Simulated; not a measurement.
# Direct or indirect: CdCl2 sheet (P-3m1)

```xyz
3
Lattice="3.9043 0.0000 0.0000 1.9521 3.3812 0.0000 0.0000 0.0000 17.8700" Properties=species:S:1:pos:R:3 pbc="T T T"
Cd    3.9043    2.2541    8.9350
Cl    0.0000    0.0000   10.3718
Cl    1.9521    1.1271    7.4982
```

Method: PBE, independent particles, without spin-orbit coupling, line width 0.05 eV (Gaussian). The band structure gives a fundamental gap of 3.90 eV. The spectrum of vertical transitions near the edge:

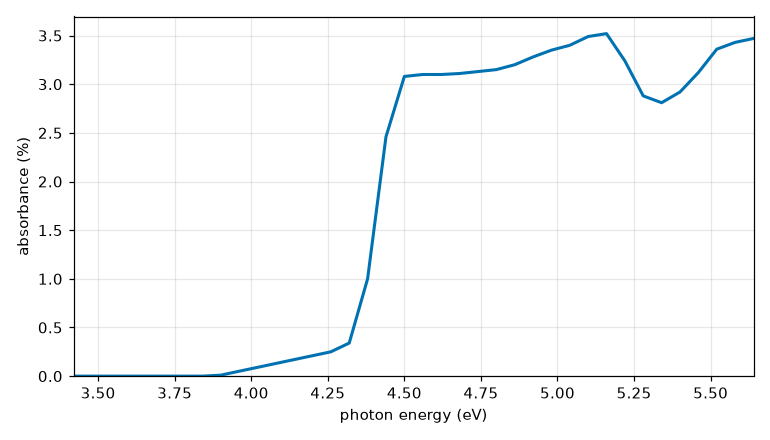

(1) Is the gap direct or indirect, and about where do vertical transitions set in?

Results:

(1) Direct: the band path has its least direct gap at the fundamental one, 3.90 eV, and the curves rise from there. Lines are broadened by 0.05 eV, which spreads the edge. Along the first axis the transitions at the gap are weak, so the curve there climbs slowly.

Note: cells built here by substitution need not match a known phase.

Run times and hardware (PBE, CdCl2, 3 atoms, cutoff 420 eV), all on 4 threads of Intel Xeon Platinum 8375C at 2.90GHz (Ice Lake), shared host:

| run | k-mesh | dense mesh | wall time |
| --- | --- | --- | --- |
| cell relaxation | 9×9×1 | – | 8.3 s |
| SCF and bands | 8×8×1 | – | 2.1 s |
| SCF and optical response | 8×8×1 | 15×15×1 | 17 s |

[Logs are printed without paths, hosts, clocks, repeated set-up lines and the standing remarks that a program may print on its own settings, such as how far it seeks lower states.]
